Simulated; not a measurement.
# Run report: C$_{2}$H$_{7}$AlClF, geometry relaxation (part 1 of 3)

System: C$_{2}$H$_{7}$AlClF.
Method: RKS PBE0-D4/def2-TZVP.

The geometry is a transition state displaced along its imaginary mode. The reaction was set up to form Al1–Cl6 and C2–H5 and to break Al1–C2 and H5–Cl6 (atoms counted from 1 in the order of the input); sticks are drawn by distance alone. Figures and captions count atoms from 1; the log counts them from 0 in places.

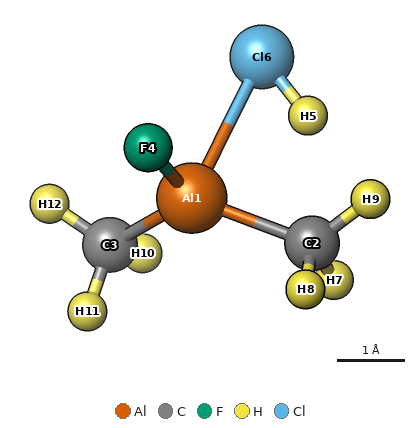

*The structure as given in the input (ball-and-stick view, seen at a tilt; atoms are numbered from 1 in the order of the input). Sticks mark near contacts.*

Bond lengths as drawn: Al–C 1.93 to 1.95 Å, Al–Cl 2.61 Å, Al–F 1.68 Å, Cl–H 1.21 Å and C–H 1.07 to 1.13 Å.

The input
```yaml
crystal:
  periodic: [false, false, false]
  atoms:
    - {symbol: Al, position_ang: [-0.444746, -0.400338, 0.234470]}
    - {symbol: C, position_ang: [1.149130, 0.243208, 1.112388]}
    - {symbol: C, position_ang: [-0.495474, -0.760405, -1.685736]}
    - {symbol: F, position_ang: [-1.555405, -1.176510, 1.219819]}
    - {symbol: H, position_ang: [-0.328557, 1.715638, 0.921285]}
    - {symbol: Cl, position_ang: [-1.397018, 2.017786, 0.446894]}
    - {symbol: H, position_ang: [1.857328, 0.641949, 0.424022]}
    - {symbol: H, position_ang: [1.558966, -0.680817, 1.571961]}
    - {symbol: H, position_ang: [1.118434, 0.973331, 1.977039]}
    - {symbol: H, position_ang: [-0.016998, 0.029047, -2.266045]}
    - {symbol: H, position_ang: [0.066020, -1.682782, -1.881173]}
    - {symbol: H, position_ang: [-1.511579, -0.920107, -2.075024]}
basis:
  gaussian: {orbitals: def2-TZVP}
hamiltonian: {xc: pbe0, dispersion: d4}
relax: {f_tol: 0.005, max_steps: 200}
```

Run as:
```bash
dft run in.yaml --threads 8 --pin off --events-out ev --progress --plain --max-ram 19148MiB
```

What the program printed
```
Functional definition: PBE0
  name "PBE0"
  cite "Adamo & Barone, J. Chem. Phys. 110, 6158 (1999) doi:10.1063/1.478522"
  cite "Perdew, Burke & Ernzerhof, Phys. Rev. Lett. 77, 3865 (1996) doi:10.1103/PhysRevLett.77.3865"
  parent pbe
  parameter a = 0.25
  parameter kappa = 0.804
  parameter beta = 0.06672455060314922
  exchange = (1 - a)*pbe_x(kappa = kappa, mu = beta*pi^2/3) + a*exact_x
  correlation = pbe_c(beta = beta)
1371 factors; their error is unknown
mean field evaluation 1: about -24004.7980 eV, gradient 7.8e1 eV
mean field evaluation 2: about -23998.5640 eV, gradient 9.2e1 eV
mean field evaluation 4: about -24017.1948 eV, gradient 4.9e0 eV
mean field evaluation 8: about -24017.2381 eV, gradient 4.1e-2 eV
mean field evaluation 16: about -24017.2895 eV, gradient 6.7e-5 eV
mean field -24017.28951390 eV, -882.6191101322 hartree, gradient 6.7e-5 eV, S^2 0.000000; 0 other end points of the search recorded, 0 dependent functions left out
the calculation of the forces begins
reference -24017.28954825 eV, -882.6191113947 hartree; 29, 29 occupied and 180, 180 virtual orbitals, 1371 factors
relax step   1: F+E_penalty+E_count = -24017.49449374 eV  Δ(F+E_penalty+E_count) = +0.000e0 eV  max|allowed force component| = 3.236e0 eV/Å  Δτ_max = 0.0000 Å  (27 SCF iters, accepted)
these checks for a lower state are left out or cut short: starts, cluster_reference, orbital_swaps, neighbouring_geometries, increment
1371 factors; their error is unknown
mean field -24017.55879458 eV, -882.6290060147 hartree, gradient 2.1e-5 eV, S^2 0.000000; 0 other end points of the search recorded, 0 dependent functions left out
[... from here on the field's lines of each further geometry are left out, up to the last ...]
relax step   2: F+E_penalty+E_count = -24017.76200515 eV  Δ(F+E_penalty+E_count) = -2.675e-1 eV  max|allowed force component| = 6.632e-1 eV/Å  Δτ_max = 0.1963 Å  (29 SCF iters, accepted)
relax step   3: F+E_penalty+E_count = -24017.79952352 eV  Δ(F+E_penalty+E_count) = -3.752e-2 eV  max|allowed force component| = 7.654e-1 eV/Å  Δτ_max = 0.1931 Å  (29 SCF iters, accepted)
relax step   4: F+E_penalty+E_count = -24017.83013087 eV  Δ(F+E_penalty+E_count) = -3.061e-2 eV  max|allowed force component| = 6.107e-1 eV/Å  Δτ_max = 0.1930 Å  (29 SCF iters, accepted)
relax step   5: F+E_penalty+E_count = -24017.84663110 eV  Δ(F+E_penalty+E_count) = -1.650e-2 eV  max|allowed force component| = 2.693e-1 eV/Å  Δτ_max = 0.2000 Å  (30 SCF iters, accepted)
relax step   6: F+E_penalty+E_count = -24017.83412778 eV  Δ(F+E_penalty+E_count) = +1.250e-2 eV  max|allowed force component| = 7.275e-1 eV/Å  Δτ_max = 0.1845 Å  (29 SCF iters, rejected (line search))
relax step   7: F+E_penalty+E_count = -24017.85611569 eV  Δ(F+E_penalty+E_count) = -9.485e-3 eV  max|allowed force component| = 1.437e-1 eV/Å  Δτ_max = 0.0922 Å  (30 SCF iters, accepted)
relax step   8: F+E_penalty+E_count = -24017.86075018 eV  Δ(F+E_penalty+E_count) = -4.634e-3 eV  max|allowed force component| = 8.528e-2 eV/Å  Δτ_max = 0.0460 Å  (30 SCF iters, accepted)
relax step   9: F+E_penalty+E_count = -24017.86517603 eV  Δ(F+E_penalty+E_count) = -4.426e-3 eV  max|allowed force component| = 3.321e-2 eV/Å  Δτ_max = 0.0603 Å  (30 SCF iters, accepted)
relax step  10: F+E_penalty+E_count = -24017.86548215 eV  Δ(F+E_penalty+E_count) = -3.061e-4 eV  max|allowed force component| = 1.165e-1 eV/Å  Δτ_max = 0.0297 Å  (30 SCF iters, accepted)
relax step  11: F+E_penalty+E_count = -24017.86572522 eV  Δ(F+E_penalty+E_count) = -2.431e-4 eV  max|allowed force component| = 1.733e-1 eV/Å  Δτ_max = 0.0311 Å  (30 SCF iters, accepted)
relax step  12: F+E_penalty+E_count = -24017.86691500 eV  Δ(F+E_penalty+E_count) = -1.190e-3 eV  max|allowed force component| = 1.576e-1 eV/Å  Δτ_max = 0.0545 Å  (30 SCF iters, accepted)
relax step  13: F+E_penalty+E_count = -24017.86869546 eV  Δ(F+E_penalty+E_count) = -1.780e-3 eV  max|allowed force component| = 1.370e-1 eV/Å  Δτ_max = 0.1107 Å  (30 SCF iters, accepted)
relax step  14: F+E_penalty+E_count = -24017.86937844 eV  Δ(F+E_penalty+E_count) = -6.830e-4 eV  max|allowed force component| = 1.048e-1 eV/Å  Δτ_max = 0.0312 Å  (30 SCF iters, accepted)
relax step  15: F+E_penalty+E_count = -24017.86152873 eV  Δ(F+E_penalty+E_count) = +7.850e-3 eV  max|allowed force component| = 8.000e-1 eV/Å  Δτ_max = 0.1951 Å  (28 SCF iters, rejected (line search))
relax step  16: F+E_penalty+E_count = -24017.87133401 eV  Δ(F+E_penalty+E_count) = -1.956e-3 eV  max|allowed force component| = 5.187e-2 eV/Å  Δτ_max = 0.0939 Å  (30 SCF iters, accepted)
relax step  17: F+E_penalty+E_count = -24017.87146363 eV  Δ(F+E_penalty+E_count) = -1.296e-4 eV  max|allowed force component| = 3.551e-1 eV/Å  Δτ_max = 0.0981 Å  (29 SCF iters, accepted)
relax step  18: F+E_penalty+E_count = -24017.87530272 eV  Δ(F+E_penalty+E_count) = -3.839e-3 eV  max|allowed force component| = 2.582e-1 eV/Å  Δτ_max = 0.0978 Å  (30 SCF iters, accepted)
relax step  19: F+E_penalty+E_count = -24017.87600956 eV  Δ(F+E_penalty+E_count) = -7.068e-4 eV  max|allowed force component| = 6.746e-1 eV/Å  Δτ_max = 0.1960 Å  (28 SCF iters, accepted)
relax step  20: F+E_penalty+E_count = -24017.87916093 eV  Δ(F+E_penalty+E_count) = -3.151e-3 eV  max|allowed force component| = 8.641e-1 eV/Å  Δτ_max = 0.1913 Å  (28 SCF iters, accepted)
relax step  21: F+E_penalty+E_count = -24017.90141269 eV  Δ(F+E_penalty+E_count) = -2.225e-2 eV  max|allowed force component| = 4.965e-1 eV/Å  Δτ_max = 0.1949 Å  (28 SCF iters, accepted)
relax step  22: F+E_penalty+E_count = -24017.91356062 eV  Δ(F+E_penalty+E_count) = -1.215e-2 eV  max|allowed force component| = 5.082e-1 eV/Å  Δτ_max = 0.1952 Å  (29 SCF iters, accepted)
relax step  23: F+E_penalty+E_count = -24017.93188754 eV  Δ(F+E_penalty+E_count) = -1.833e-2 eV  max|allowed force component| = 1.806e-1 eV/Å  Δτ_max = 0.2000 Å  (29 SCF iters, accepted)
relax step  24: F+E_penalty+E_count = -24017.93241384 eV  Δ(F+E_penalty+E_count) = -5.263e-4 eV  max|allowed force component| = 1.742e-1 eV/Å  Δτ_max = 0.0034 Å  (24 SCF iters, accepted)
relax step  25: F+E_penalty+E_count = -24017.94131559 eV  Δ(F+E_penalty+E_count) = -8.902e-3 eV  max|allowed force component| = 4.993e-2 eV/Å  Δτ_max = 0.1055 Å  (30 SCF iters, accepted)
relax step  26: F+E_penalty+E_count = -24017.93824789 eV  Δ(F+E_penalty+E_count) = +3.068e-3 eV  max|allowed force component| = 4.041e-1 eV/Å  Δτ_max = 0.1955 Å  (29 SCF iters, rejected (line search))
relax step  27: F+E_penalty+E_count = -24017.94502250 eV  Δ(F+E_penalty+E_count) = -3.707e-3 eV  max|allowed force component| = 8.304e-2 eV/Å  Δτ_max = 0.0955 Å  (30 SCF iters, accepted)
relax step  28: F+E_penalty+E_count = -24017.94612455 eV  Δ(F+E_penalty+E_count) = -1.102e-3 eV  max|allowed force component| = 1.499e-2 eV/Å  Δτ_max = 0.0493 Å  (31 SCF iters, accepted)
relax step  29: F+E_penalty+E_count = -24017.94633599 eV  Δ(F+E_penalty+E_count) = -2.114e-4 eV  max|allowed force component| = 4.620e-3 eV/Å  Δτ_max = 0.0200 Å  (30 SCF iters, accepted)
relax step  30: F+E_penalty+E_count = -24017.94637400 eV  Δ(F+E_penalty+E_count) = -3.801e-5 eV  max|allowed force component| = 2.884e-3 eV/Å  Δτ_max = 0.0107 Å  (31 SCF iters, accepted)
relax step  31: F+E_penalty+E_count = -24017.94638972 eV  Δ(F+E_penalty+E_count) = -1.571e-5 eV  max|allowed force component| = 2.437e-3 eV/Å  Δτ_max = 0.0056 Å  (31 SCF iters, accepted)
relax step  32: F+E_penalty+E_count = -24017.94641662 eV  Δ(F+E_penalty+E_count) = -2.691e-5 eV  max|allowed force component| = 5.764e-3 eV/Å  Δτ_max = 0.0152 Å  (30 SCF iters, accepted)
relax step  33: F+E_penalty+E_count = -24017.94641694 eV  Δ(F+E_penalty+E_count) = -3.163e-7 eV  max|allowed force component| = 7.576e-3 eV/Å  Δτ_max = 0.0109 Å  (30 SCF iters, accepted)
the calculation of the forces begins
reference -24017.75014790 eV, -882.6360381194 hartree; 29, 29 occupied and 180, 180 virtual orbitals, 1371 factors
relax step  34: F+E_penalty+E_count = -24017.94643146 eV  Δ(F+E_penalty+E_count) = -1.452e-5 eV  max|allowed force component| = 4.222e-3 eV/Å  Δτ_max = 0.0051 Å  (23 SCF iters, accepted)
1371 factors; their error is unknown
mean field evaluation 256: about -24017.6984 eV, gradient 2.5e-2 eV
```

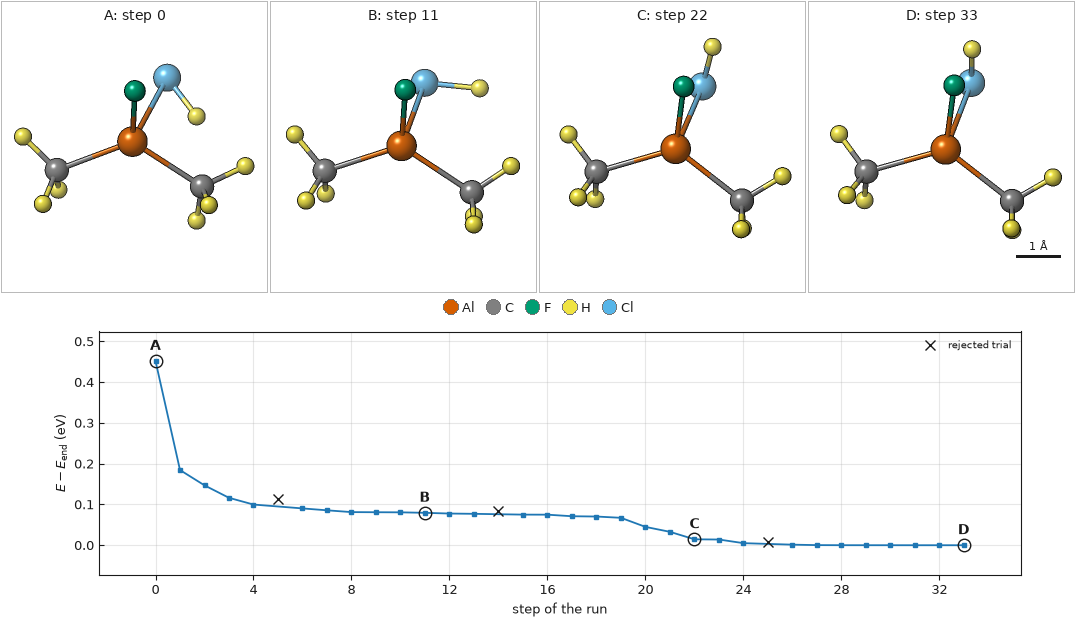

*Frames of the relaxation (ball-and-stick view, seen at a tilt) above the curves, on which the letters mark them (the first geometry is step 0 here and step 1 in the log).*

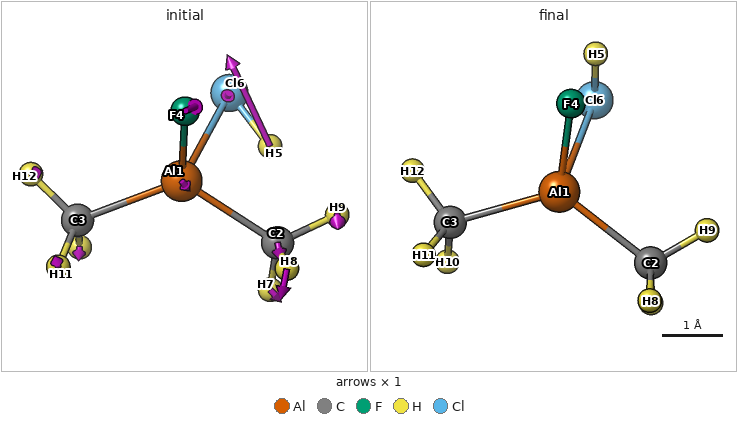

*Before (left) and after (right) the relaxation, at one scale (ball-and-stick view, seen at a tilt). The pink arrows give the displacements, at true length.*

After 33 geometry steps the energy has fallen by 0.452 eV. Largest force component: 3.2 eV/Å at the start, 0.0042 eV/Å at the end. The line search rejected the trial steps at points 5, 14, 25 (counted from 0) and went back. The atom that moves furthest after the best rigid fit is H5 (1.74 Å). By element the largest moves are H 1.74 Å, F 0.63 Å, C 0.37 Å, Cl 0.31 Å, Al 0.27 Å. Distances before and after: Al1–Cl6 2.608 → 2.698 Å, H5–Cl6 1.207 → 1.293 Å, C2–H9 1.132 → 1.093 Å, C2–H7 1.065 → 1.094 Å. Among the angles that change: F4–Al1–Cl6 98.0° → 80.9°, Al1–Cl6–H5 58.5° → 73.5°, C2–Al1–Cl6 87.4° → 100.9°. (Atoms are counted from 1 in the order of the input.)

```
mean field -24017.75011300 eV, -882.6360368370 hartree, gradient 1.8e-5 eV, S^2 0.000000; 1 other end points of the search recorded, 0 dependent functions left out
the calculation of the forces begins
reference -24017.75014790 eV, -882.6360381194 hartree; 29, 29 occupied and 180, 180 virtual orbitals, 1371 factors
Total energy: -24017.94646636 eV, -882.6432526897 hartree
Atom 0 at    -0.228169    -0.242689     0.237660 Å, force    -0.000084    -0.001861     0.001442 eV/Å
Atom 1 at     1.492651     0.017081     1.105470 Å, force     0.001497     0.001605     0.000347 eV/Å
Atom 2 at    -0.498292    -0.771058    -1.614282 Å, force    -0.001940     0.001596    -0.004029 eV/Å
Atom 3 at    -1.554909    -0.427878     1.262155 Å, force     0.000215     0.000241    -0.000585 eV/Å
Atom 4 at    -1.955359     1.616793     0.960436 Å, force    -0.000360    -0.000469     0.001125 eV/Å
Atom 5 at    -1.163704     2.287396     0.189358 Å, force     0.000746    -0.000279    -0.001195 eV/Å
Atom 6 at     2.182686     0.582205     0.471615 Å, force    -0.000481    -0.001574     0.001858 eV/Å
Atom 7 at     1.971955    -0.945033     1.316767 Å, force    -0.000869     0.002242    -0.000391 eV/Å
Atom 8 at     1.397991     0.547120     2.056724 Å, force     0.000159    -0.001381    -0.001757 eV/Å
Atom 9 at     0.159800    -0.218244    -2.291550 Å, force    -0.002243    -0.002767     0.001553 eV/Å
Atom 10 at    -0.275412    -1.834581    -1.753456 Å, force    -0.000863     0.004177     0.001093 eV/Å
Atom 11 at    -1.529137    -0.611112    -1.940995 Å, force     0.004222    -0.001531     0.000540 eV/Å
Dipole moment:     0.031162     0.233149    -0.090724 e Å
```

Trajectory as extended XYZ (Å, eV, eV/Å), 34 frames, from step=1 to step=34
```
12
Properties=species:S:1:pos:R:3:forces:R:3 step=1 energy=-24017.49449
Al   -0.4447   -0.4003    0.2345   -0.8060  -0.5744  -0.3011
C     1.1491    0.2432    1.1124   -0.0766   0.0952   1.8687
C    -0.4955   -0.7604   -1.6857   -0.1476  -0.1911   0.1571
F    -1.5554   -1.1765    1.2198    0.2540   0.1701  -0.1901
H    -0.3286    1.7156    0.9213    3.0941  -0.4788   1.5321
Cl   -1.3970    2.0178    0.4469   -3.2358   0.9480  -1.4604
H     1.8573    0.6419    0.4240    0.7889   0.1898  -0.6664
H     1.5590   -0.6808    1.5720    0.0905   0.3784  -0.2205
H     1.1184    0.9733    1.9770   -0.1603  -0.7315  -0.7497
H    -0.0170    0.0290   -2.2660    0.0045   0.0850  -0.0567
H     0.0660   -1.6828   -1.8812   -0.0206   0.0234  -0.0341
H    -1.5116   -0.9201   -2.0750    0.2148   0.0858   0.1212
12
Properties=species:S:1:pos:R:3:forces:R:3 step=2 energy=-24017.76201
Al   -0.4503   -0.4261    0.2272   -0.2811  -0.1804  -0.0521
C     1.1639    0.2144    1.1174    0.0577  -0.0236   0.6632
C    -0.4930   -0.7764   -1.6867   -0.0586  -0.0898   0.0647
F    -1.5583   -1.1914    1.2149    0.1257   0.1090  -0.1263
H    -0.3314    1.8952    1.0004    0.4264   0.1149   0.2903
Cl   -1.4510    2.0143    0.3964   -0.5000   0.0603  -0.2802
H     1.8898    0.6242    0.4227    0.2228   0.0500  -0.2017
H     1.6075   -0.6866    1.5711    0.0723   0.1443  -0.0838
H     1.0909    0.9249    1.9652   -0.0915  -0.2530  -0.2594
H    -0.0212    0.0241   -2.2617   -0.0022   0.0267  -0.0079
H     0.0632   -1.6968   -1.9023   -0.0254   0.0237  -0.0203
H    -1.5101   -0.9196   -2.0646    0.0539   0.0178   0.0134
```

Run time: a run of the PBE0-D4/def2-TZVP calculation behind this (12 atoms in its input) took 58 s of wall time on 8 threads of Arm Neoverse V2. The host was shared, so the time is rough. The program was a development build.
